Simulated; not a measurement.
## Ba$_{2}$PdO$_{3}$: single-point calculation (part 1 of 3)

The run: single-point calculation of Ba$_{2}$PdO$_{3}$ (Immm, 6 atoms in the cell). Method and program: DFT PBEsol+U, scalar-relativistic, plane waves, PAW, Ueff = 2 eV on Pd atom 3 d, spin-polarised.

The structure derives from an entry of the Crystallography Open Database. It belongs to a series of runs on one base structure; here: random orbitals: harmonics, high filling. Figures and captions count atoms from 1; the log counts them from 0 in places.

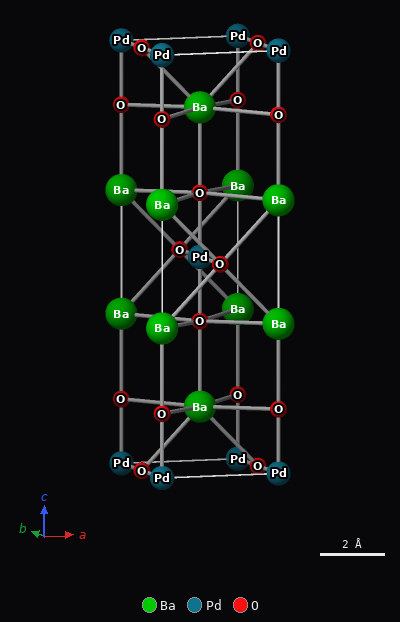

Figure 1. The input geometry (ball-and-stick view of the cell 2 times as large as that of the calculation, set on its symmetry axes, seen slightly off an axis).

**Input file**
```yaml
crystal:
  lattice:
    - [-1.9181001, 2.04000011, 6.66750036]
    - [1.9181001, -2.04000011, 6.66750036]
    - [1.9181001, 2.04000011, -6.66750036]
  atoms:
    - { symbol: Ba, position: [0.6461, 0.6461, 0.0] }
    - { symbol: Ba, position: [0.3539, 0.3539, 0.0] }
    - { symbol: Pd, position: [0.0, 0.0, 0.0], spin: 2.0 }
    - { symbol: O, position: [0.5, 0.0, 0.5] }
    - { symbol: O, position: [0.8481, 0.8481, 0.0] }
    - { symbol: O, position: [0.1519, 0.1519, 0.0] }
basis:
  ecutwfc: 420
  ecutrho_ratio: 4
kpoints:
  mp_grid: { grid: [7, 7, 7] }
hamiltonian:
  xc: pbesol
  hubbard:
    sites:
      - { site: 2, l: d, u_eff: 2.0, starting_ns: [{ spin: up, occupation_matrix: s2up }, { spin: down, occupation_matrix: s2down }] }
    occupation_matrices:
      s2up:
        matrix:
          - [0.97, 0.0, 0.0, 0.0, 0.0]
          - [0.0, 0.97, 0.0, 0.0, 0.0]
          - [0.0, 0.0, 0.97, 0.0, 0.0]
          - [0.0, 0.0, 0.0, 0.97, 0.0]
          - [0.0, 0.0, 0.0, 0.0, 0.97]
      s2down:
        matrix:
          - [0.97, 0.0, 0.0, 0.0, 0.0]
          - [0.0, 0.02, 0.0, 0.0, 0.0]
          - [0.0, 0.0, 0.97, 0.0, 0.0]
          - [0.0, 0.0, 0.0, 0.02, 0.0]
          - [0.0, 0.0, 0.0, 0.0, 0.97]
    ns_hold: { iters: 12 }
scf:
  occupations: { method: gaussian, width: 0.05 }
  lower_state_search: "off"
  max_iter: 150
output:
  forces: true
  stress: true
  eigenvalues: true
  populations: true
  hubbard: { sites: [{ site: 2, l: d }] }
  write_density: true
  write_potential: true
  elf: true
  volumetric_format: npy
magnetization:
  spin_polarized: true
```

Launched with:
```bash
dft run input.yaml --threads 4 --pin off --max-ram 6144MiB --backend cpu --events-out ev --progress --plain --runs-dir out
```

**What the program printed**
```
basis.fft_grid_basis auto: the FFT boxes are laid along the combinations [[1, -1, 0], [0, 1, 0], [0, 1, 1]] of the cell's own vectors, 5.600, 7.232 and 3.836 Å long. The dense box has 40×50×27 points. Along the cell's own vectors, as sized, it would have 50×50×50, 2.31 times as many. Of the 8 symmetry operations that the crystal satisfies within crystal.symmetry.tolerance (time reversal apart; of a slab, those that keep its plane) the dense box along the cell's own vectors carries 8, and the one as laid loses 6 of those. basis.fft_grid_basis: typed keeps the cell's own vectors: state it where this run's energies or levels are differenced outside the engine with another run's, or held beside a run that keeps those vectors. Those combinations have planes normal to reciprocal vector 3, as the cell's own vectors have. Each planar average written beside output.write_density, output.write_potential has a row for each plane of the box: 27. The volumetric files lie along those combinations, not along the cell's own vectors: a cube or XSF file states them, and fields.json those of NumPy files.
Ba: projections on atomic orbitals take those of the free atom [Kr 4d10] 5s2 5p6 6s2, of charge +0.00 (hamiltonian.pseudopotentials.projection_atoms); the dataset's partial waves leave at most 9.7e-6 of an orbital's norm unspanned inside its sphere
Pd: projections on atomic orbitals take those of the free atom [Ar 3d10] 4s2 4p6 4d10, of charge +0.00 (hamiltonian.pseudopotentials.projection_atoms); the dataset's partial waves leave at most 1.0e-5 of an orbital's norm unspanned inside its sphere
O: projections on atomic orbitals take those of the free atom [He] 2s2 2p4, of charge +0.00 (hamiltonian.pseudopotentials.projection_atoms); the dataset's partial waves leave at most 1.9e-8 of an orbital's norm unspanned inside its sphere
Engine: dft, aarch64-unknown-linux-gnu
Pseudopotentials: kind: paw
Pseudopotential: Ba, paw, valence charge 10, recommended cutoff 420 eV (normal), Ba.paw
Pseudopotential: Pd, paw, valence charge 18, recommended cutoff 420 eV (normal), Pd.paw
Pseudopotential: O, paw, valence charge 6, recommended cutoff 420 eV (normal), O.paw
Functional definition: PBEsol
  exchange = pbesol_x
  correlation = pbesol_c
Crystal: 6 atoms, lattice volume = 104.358 Å³
Basis set: ecut = 420 eV, 2043 PW (Γ), FFT grids on a1−a2, a2, a2+a3, exchange–correlation on 80×100×54 points (8 copies of the dense FFT grid, shifted against one another)
Bands: 35, of which v1, the nominal top of the filled ones, is band 28 counted from 1 (27 counted from 0)
Symmetry: 8 space group operations
Space group: Immm (ITA 71), of the structure as read, at distance tolerance 4.7e-5 Å
Magnetic group: BNS 71.533 (UNI 631), of the structure as read, at distance tolerance 4.7e-5 Å
k-points: 64 of 343
Non-local potential: Ba, projectors of the file, l = 0: 3, l = 1: 2, l = 2: 2, l = 3: 2
Non-local potential: Pd, projectors of the file, l = 0: 2, l = 1: 2, l = 2: 2, l = 3: 1
Non-local potential: O, projectors of the file, l = 0: 2, l = 1: 2, l = 2: 1
PAW form: soft (Blöchl's): semilocal exchange-correlation on the pseudo side does not see the compensation charge
PAW frozen core: Ba, regenerated for the run's functional, and the local potential with it (the file was generated under x = pbe(κ = 0.804, μ = 0.2195149727645171), c = pbe(β = 0.06672455060314922))
PAW frozen core: Pd, regenerated for the run's functional, and the local potential with it (the file was generated under x = pbe(κ = 0.804, μ = 0.2195149727645171), c = pbe(β = 0.06672455060314922))
PAW frozen core: O, regenerated for the run's functional, and the local potential with it (the file was generated under x = pbe(κ = 0.804, μ = 0.2195149727645171), c = pbe(β = 0.06672455060314922))
PAW one-centre angular grid: Ba, 194 points (default); XC on 64 Gauss nodes
PAW one-centre angular grid: Pd, 590 points (default); XC on 64 Gauss nodes
PAW one-centre angular grid: O, 110 points (default); XC on 64 Gauss nodes
Initial density: superposition of atomic densities (chi_scale 0.1, normalization cell, long waves kept (reshape's long-wave potential 0.16 eV rms))
Starting moments: Σ|m| = 2 μB on 1 of 6 sites
Initial wavefunctions: pseudopotential atomic-orbital guess
Functional: x = pbesol(κ = 0.804, μ = 0.12345679012345678), c = pbesol(β = 0.046)
```

Time and hardware: the run behind this (6 atoms in its input) needed 34 s of wall time on 4 threads of Arm Neoverse V1, with a peak memory of 0.8 GiB. The host was shared, and the program was a development build.
